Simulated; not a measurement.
# Monolayer ZnIn2S4: surface electronic structure, part 3 of 4

Wanted: the bands by layer, the work function or ionisation potential, and valence spectra of monolayer ZnIn2S4. Spin–orbit coupling is left out of the bands unless a step names it.

DFT, LDA, plane-wave PAW, default files, scalar-relativistic (the session's first sound run).

So far, work function, upper face (eV): step 3 (relaxing the atoms) 6.78.

**4. Layer-resolved bands, DOS and potential (continued)**

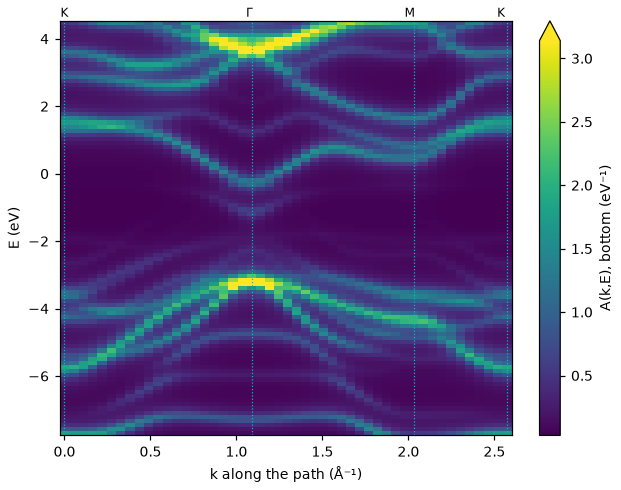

A(k,E), bottom over k along the path and E. Zero: Fermi level.

Peaks of A(k,E) at the labelled points: for each region the eleven nearest the zero at most, each over 6 % of that point's highest, and the highest may be left out; weight and spread sum the levels within three half widths or 0.3 eV, so near peaks share levels. Peaks of the spectral function, the first 40 of 111 rows:

```
point  weight on  E (eV)  A (1/eV)  weight near the peak  rms spread of levels (eV)
    K      total   -4.08      3.44                     2                      0.103
    K      total   -3.54     3.806                     2                      0.077
    K      total   -2.68     2.449                     1                          0
    K      total   -1.94     2.324                     1                          0
    K      total   -0.28     2.217                     1                          0
    K      total    1.36     2.831                     2                      0.121
    K      total    1.56     2.833                     2                      0.121
    K      total     2.9     2.316                     1                          0
    K      total    3.58     2.319                     1                          0
    K        top   -6.02      6.22                 3.889                      0.106
    K        top   -5.46     3.006                 2.473                      0.267
    K        top   -4.24     0.783                 0.305                      0.062
    K        top   -3.46     1.229                 0.616                      0.072
    K        top   -2.68     1.323                 0.574                          0
    K        top   -1.94     0.657                 0.265                          0
    K        top   -0.28     1.952                 0.912                          0
    K     middle   -4.06     1.644                 0.859                       0.09
    K     middle   -3.56     0.988                 0.485                      0.077
    K     middle   -2.68     0.575                 0.224                          0
    K     middle   -1.94     0.916                  0.41                          0
    K     middle   -0.28     0.112                 0.039                          0
    K     middle    1.36     0.788                 0.522                       0.12
    K     middle    1.54     0.691                 0.522                       0.12
    K     middle     2.9     0.942                 0.422                          0
    K     middle    3.58      0.61                 0.259                          0
    K     bottom   -5.76      1.97                 1.149                      0.162
    K     bottom   -4.24     1.096                 0.515                      0.071
    K     bottom    -3.6     1.303                   0.7                      0.153
    K     bottom   -2.68      0.21                 0.068                          0
    K     bottom   -1.94     0.125                 0.042                          0
    K     bottom    1.56     1.765                 1.139                      0.119
    K     bottom     2.9     1.011                  0.43                          0
    K     bottom    3.58     1.198                  0.52                          0
    Γ      total   -3.18     6.381                     3                       0.03
    Γ      total   -2.26     5.159                     4                      0.179
    Γ      total   -1.92      5.13                     4                      0.179
    Γ      total   -1.14     2.557                     1                          0
    Γ      total   -0.24     3.198                     3                      0.144
    Γ      total    0.04     4.828                     3                      0.144
    Γ      total    1.26     2.353                     1                          0
```

The DOS has structure finer than the step of the table below, so its rows give means over 2 eV, whole bins alone (the curve runs from -18.3 to 4.17 eV). Peaks (eV: height): total -15.9: 21.1, -14.9: 25.3, -5.9: 17.9, -2.0: 7.49; S 3p -3.5: 4.59, -2.5: 3.7, -2.0: 6.74, -0.3: 6.48; Zn 3d -5.9: 16.2; S 3s -16.4: 1.05, -13.3: 2.35, -12.2: 3.21, -11.4: 3.67; In 5p -5.2: 0.971, 1.8: 0.751, 2.5: 1.13, 3.6: 2.44.

* holds the states left over by the projection beside any projected weight of its own. The DOS by E, zero at the Fermi level; means over each step; 7 of 9 lines; values in states/eV/cell:

```
E (eV)   total    S 3p    Zn 3d    S 3s   In 5p   In 5s    Zn 4s
   -16    7.75  0.0686   1.6e-4   0.358  0.0588  0.0246  0.00108
   -14    4.16  0.0342   5.7e-4    1.12   0.330   0.150  0.00583
   -12    2.09  0.0178   0.0512    1.57   0.145  0.0282    0.108
   -10  1.6e-4       0        0  1.4e-4       0       0   1.8e-6
    -8    1.25   0.630   0.0171  0.0724  0.0615   0.452  0.00266
    -6    6.70    1.37     4.59   0.115   0.291   0.229   0.0716
    -4    4.59    3.44    0.151   0.129   0.571  0.0743    0.142
    -2    3.13    2.73    0.111  0.0463  0.0973  0.0179   0.0380
     0    2.03    1.43   0.0610  0.0774   0.123   0.257  0.00757
     2    2.32   0.762  0.00205   0.121   0.616   0.583  0.00678
```

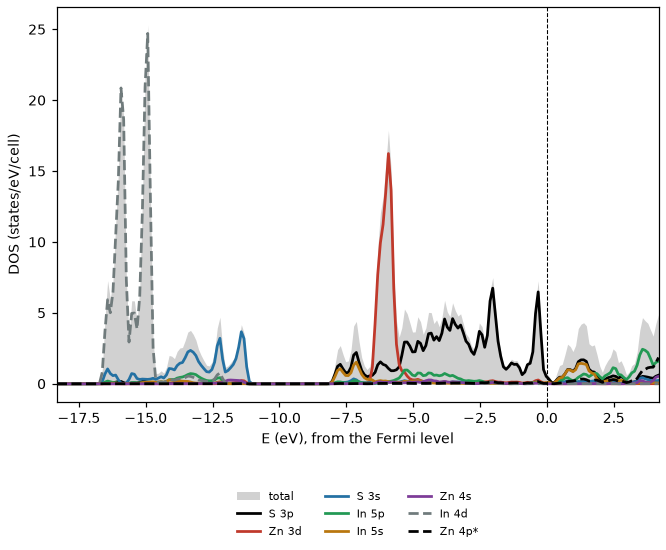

DOS against E.

Simulated valence spectra by photon energy, shown to 13 eV, since a deeper line would dwarf them at some energies; the 100 % can be that line's tail at the edge; this run's widths, added to any smearing of the DOS itself: Gaussian 0.45 eV, Lorentzian 0.2 eV. Intensity against binding energy, zero at the Fermi level; values in % of the maximum within 13 eV:

```
binding energy (eV)  21.2 eV  100 eV  1486.7 eV  9251.7 eV
                  0     23.7    2.61       3.92       7.62
                  2     53.9    5.24       10.7       19.9
                  4     36.0    4.04       10.6       33.4
                  6     99.1    99.0       99.0       70.1
                  8     4.78    1.08       3.21       25.0
                 10    0.406   0.287       1.04       3.52
                 12        -    2.12       17.2       88.0
```

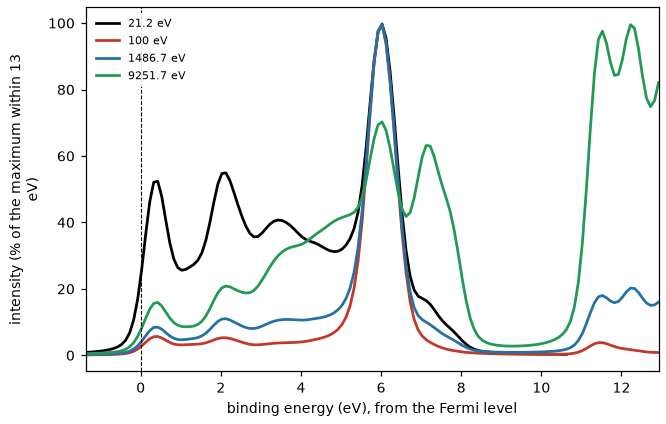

Intensity, plotted against binding energy.

Maxima picked by a test of local sharpness, so broad peaks and shoulders can be missing; peaks within 0.45 eV of a curve's cut are left out. Valence peaks, by row:

```
photon energy (eV)  binding energy (eV)  height (% of the maximum within 13 eV)  main shell  its share (%)
              21.2                    6                                     100       Zn 3d          83.21
              21.2                 3.45                                   40.76        S 3p          92.75
              21.2                  2.1                                   55.24        S 3p          96.29
              21.2                  0.4                                   53.04        S 3p          97.06
               100                   15                                   6.143       In 4d          96.11
               100                    6                                     100       Zn 3d          98.79
               100                 2.05                                   5.332        S 3p          65.54
               100                  0.4                                   5.739        S 3p          73.98
              1487                 15.9                                   185.2       In 4d          98.94
              1487                   15                                   237.2       In 4d          98.91
              1487                 13.4                                   20.56       In 4d          49.09
              1487                12.25                                   20.38        S 3s          54.66
              1487                 11.5                                   18.08        S 3s          82.16
              1487                    6                                     100       Zn 3d          95.56
              1487                  2.1                                   11.08        S 3p          69.57
              1487                  0.4                                    8.59        S 3p          74.16
              9252                15.95                                   415.8       In 4d          96.33
              9252                   15                                     469       In 4d           95.4
              9252                13.35                                   106.4        S 3s          66.36
              9252                12.25                                     100        S 3s          73.72
              9252                 11.5                                   97.89        S 3s          89.62
              9252                 7.15                                   63.61       In 5s          75.71
              9252                    6                                    70.5       Zn 3d          64.59
              9252                 2.15                                   20.88        S 3p          50.77
              9252                  0.4                                   16.05        S 3p          49.86
```

From the Fermi level. Table of planar mean, electrostatic potential by z:

```
z (Å)  planar mean, electrostatic potential (eV)
    0                                       5.20
    1                                       4.19
    2                                       4.19
    3                                       4.19
    4                                       4.18
    5                                       4.16
    6                                       3.56
    7                                      -4.87
    8                                      -10.3
    9                                      -5.39
   10                                      0.934
   11                                      -4.89
   12                                      -7.38
   13                                      -7.97
   14                                      -1.92
   15                                       3.80
   16                                      -9.66
   17                                     -0.265
   18                                       6.44
   19                                       6.78
   20                                       6.79
   21                                       6.79
   22                                       6.79
   23                                       6.57
   24                                       5.49
```

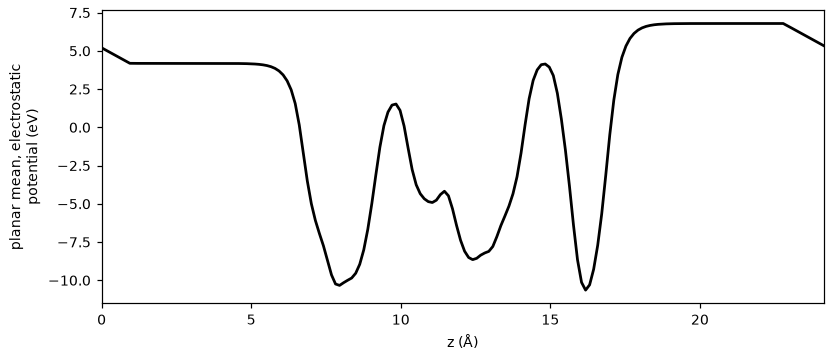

Planar mean, electrostatic potential, plotted against z.

The intensity has structure finer than the step of the table below, so its rows give means over 2 eV, whole bins alone (the curve runs from -18.3 to 1.38 eV). Peaks (eV: height): S K-beta -3.5: 99.9; S K-beta, E along x -2.2: 102; S K-beta, E along y -2.2: 102; S K-beta, E along z -3.4: 102, -0.4: 101; S L2,3 -13.3: 99.0, -11.6: 100.0.

Shapes are the site's partial DOS without matrix elements, which overweights lines from ligand s bands. The intensity by emission energy less the core level's binding energy, zero at the Fermi level; means over each step; values in % of the unpolarised maximum:

```
emission energy less the core level's binding energy (eV)  S K-beta  S K-beta, E along x  S K-beta, E along y  S K-beta, E along z  S L2,3  Zn L-alpha
                                                      -16      1.98                 1.83                 1.83                 2.29    20.2       0.208
                                                      -14      1.65                 1.63                 1.63                 1.69    61.5       0.361
                                                      -12      1.44                 1.38                 1.38                 1.55    87.8        1.23
                                                      -10      2.20                 2.24                 2.24                 2.11    5.51        1.50
                                                       -8      18.1                 18.4                 18.4                 17.4    3.78        8.06
                                                       -6      44.5                 45.6                 45.6                 42.4    7.27        67.4
                                                       -4      90.5                 91.4                 91.4                 88.7    7.23        10.1
                                                       -2      79.0                 86.1                 86.1                 64.8    2.94        3.25
                                                        0      34.4                 20.8                 20.8                 61.1    1.49        1.62
```

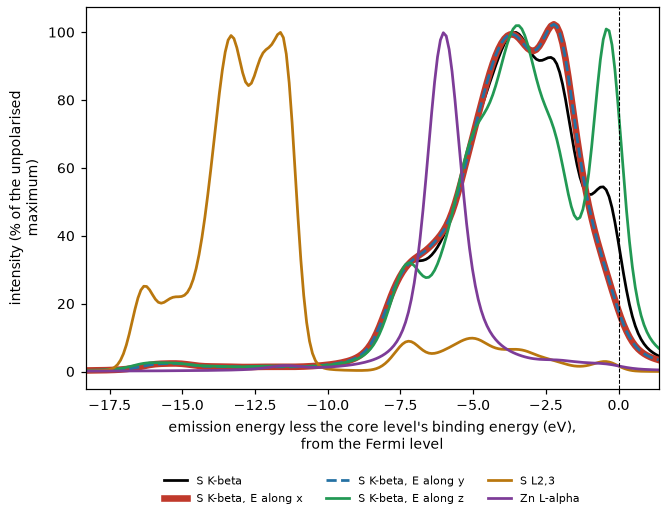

Intensity against emission energy less the core level's binding energy.

Window up to 4.2 eV. Shell moments, by row:

```
element  shell  occupied states an atom  centre of occupied part (eV)  rms width of occupied part (eV)  centre up to the window's top (eV)  rms width up to the window's top (eV)
      S     3s                    1.722                        -12.11                            3.022                               -10.9                                  4.975
      S     3p                    4.726                        -3.612                            2.324                              -2.976                                  2.824
     Zn     4s                    0.753                        -6.554                            3.791                               -4.13                                  5.493
     Zn     3d                    9.959                        -5.853                            1.097                              -5.843                                   1.13
     In     5s                    1.002                        -7.999                            3.385                              -3.662                                  5.349
     In     5p                    1.577                        -7.535                            4.496                              -2.197                                  6.134
     In     4d                    9.985                        -15.35                            1.252                              -15.34                                  1.341
     Zn    4p*                   0.3481                        -3.124                            2.379                               1.988                                  2.793
```

Recipe: projected DOS times atomic cross section and asymmetry factor (unpolarised light, 45° from the beam), occupied states only, Fermi edge at 300 K, a Lorentzian width of 0.2 eV growing by 0 eV per eV of binding energy, and a resolution of 0.45 eV. Each atom is damped by exp[−depth/(λ cos θ)], θ = 45° from the normal, λ from the universal curve. Curves are cut 10 eV under the photon energy, above any shell that the free atom's threshold puts out of reach, or at the lower edge of the window: 10.7 eV at 21.2 eV, 18.4 eV at 100 eV, 18.4 eV at 1486.7 eV and 18.4 eV at 9251.7 eV. A star in tables and legends marks shells that hold the states left over by the projection (0.6 % of the filled ones), a stand-in for orbitals that the files don't project on. Matrix elements of the solid and inelastic losses aren't modelled, nor non-dipole terms, which matter above 3 keV.

How the area divides among the shells (%):

```
shell  21.2 eV  100 eV  1486.7 eV  9251.7 eV
 S 3s      0.0     3.4        7.5       21.5
 S 3p     70.5    11.1        6.1        3.7
Zn 4s      0.0     0.2        0.4        2.0
Zn 3d     27.3    79.6       17.9        3.6
In 5s      0.0     0.1        1.0        8.3
In 5p      1.9     0.1        0.8        3.5
In 4d      0.0     5.6       66.3       57.3
```

Cross sections used, in Mb an electron:

```
shell  21.2 eV  100 eV  1486.7 eV  9251.7 eV
 S 3s        -    0.12     9.8e-4     1.0e-5
 S 3p      1.1    0.13     2.5e-4     5.0e-7
Zn 4s    0.018   0.026     4.0e-4     7.9e-6
Zn 3d     0.39    0.78     0.0011     8.4e-7
In 5s   0.0079   0.026     5.0e-4     1.4e-5
In 5p     0.37  0.0074     2.4e-4     3.4e-6
In 4d        -    0.13     0.0031     8.1e-6
```

Regions along c: top from 14.8 to 20.4 Å, middle from 10.3 to 13.5 Å, bottom from 3.3 to 9.6 Å.

States with weight above 0.08 nearest the zero at K of the zone, within the window kept, -7.9 to 4.5 eV (levels that the program groups as degenerate share a row):

```
E (eV)  weight, total  weight, top  weight, middle  weight, bottom
 -4.04           1.00         0.03            0.64            0.07
 -3.60           1.00         0.20            0.24            0.52
 -3.44           1.00         0.42            0.24            0.11
 -2.68           1.00         0.57            0.22            0.07
 -1.94           1.00         0.27            0.41            0.04
 -0.29           1.00         0.91            0.04            0.01
  1.33           1.00         0.04            0.30            0.45
  1.58           1.00         0.01            0.22            0.69
  2.90           1.00         0.01            0.42            0.43
  3.59           1.00         0.07            0.26            0.52
```

States with weight above 0.08 nearest the zero at Γ of the zone, within the window kept, -7.9 to 4.5 eV (levels that the program groups as degenerate share a row):

```
E (eV)  weight, total  weight, top  weight, middle  weight, bottom
 -3.19           2.00         0.00            0.07            1.91
 -3.13           1.00         0.23            0.28            0.31
 -2.26           2.00         0.01            1.49            0.12
 -1.90           2.00         0.04            1.21            0.04
 -1.14           1.00         0.48            0.15            0.28
 -0.26           1.00         0.19            0.12            0.61
  0.04           2.00         1.97            0.02            0.00
  1.25           1.00         0.15            0.56            0.18
  2.12           1.00         0.08            0.64            0.03
  3.17           1.00         0.80            0.09            0.04
```

States with weight above 0.08 nearest the zero at M of the zone, within the window kept, -7.9 to 4.5 eV (levels that the program groups as degenerate share a row):

```
E (eV)  weight, total  weight, top  weight, middle  weight, bottom
 -3.71           1.00         0.01            0.66            0.13
 -3.59           1.00         0.02            0.25            0.58
 -2.38           1.00         0.32            0.34            0.04
 -2.00           1.00         0.18            0.54            0.03
 -1.33           1.00         0.81            0.12            0.01
 -0.37           1.00         0.85            0.06            0.04
  0.46           1.00         0.05            0.25            0.55
  0.82           1.00         0.02            0.41            0.47
  1.64           1.00         0.04            0.26            0.60
  3.50           1.00         0.13            0.43            0.18
```

The largest force component on a free atom is 0.133 eV/Å. The relaxation held a dispersion term that this run leaves out, so the two needn't agree; the term doesn't enter the levels. At the Fermi level the DOS is 0.72 states/eV a cell, and on the broadened curves S 3p holds 68 % of the total there.

Measured cost: 22 s on 4 threads of Intel Xeon Platinum 8488C (Sapphire Rapids), shared host (SCF, states at listed k-points, fields at the nuclei and DOS, LDA, ZnIn2S4, 7 atoms, k-mesh 12×12×1, cutoff 420 eV).

(Continued in part 4 of 4.)

[Logs are printed without paths, hosts, clocks, repeated set-up lines and the standing remarks that a program may print on its own settings, such as how far it seeks lower states.]

[Hosts, paths, dates, database ids (printed as entryN), source tags and the programs' standing remarks are cut or masked in the printed files.]

[Maps of the electrostatic potential energy from the program leave out the sawtooth potential of an applied field or a dipole correction, so their vacuum need not be flat; work functions include it.]
